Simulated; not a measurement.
# Lattice vibrations of NaCl along high-symmetry lines

NaCl (space group Fm3̄m, No. 225), with a = 5.602 Å. The plot shows phonons computed with PBEsol from force constants that density-functional perturbation theory gave on 4 × 4 × 4 wavevectors (a plane-wave cutoff of 420 eV and 8 × 8 × 8 k-points), at the computed lattice constants. The density of states is smoothed a little.

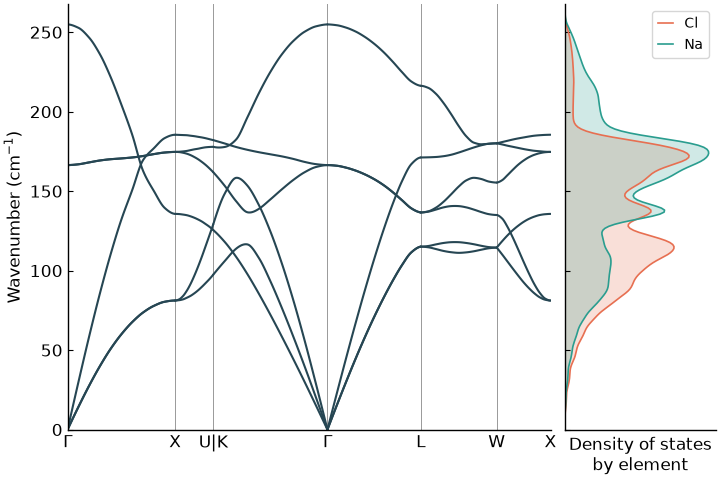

The density of states peaks near 173 cm⁻¹; half of all modes lie below 146 cm⁻¹. The slopes of the acoustic branches next to Γ give speeds of sound towards X of 2.4 km/s for the two transverse waves and 5.0 km/s for the longitudinal one. With these modes the heat capacity at 300 K is 96 % of the Dulong–Petit value. The zero-point energy comes to 26.5 meV per atom. Close to Γ the long-range electric field of the longitudinal optical vibrations matters: towards X the highest mode starts at 255 cm⁻¹, while without that field no zone-centre mode would lie above 166 cm⁻¹.

The run (DFPT phonons, PBEsol, NaCl, 2 atoms, k-mesh 8×8×8, cutoff 420 eV, q-mesh 4×4×4) took 23 s on 4 threads of AMD EPYC 9R45 (Zen 5), shared host.
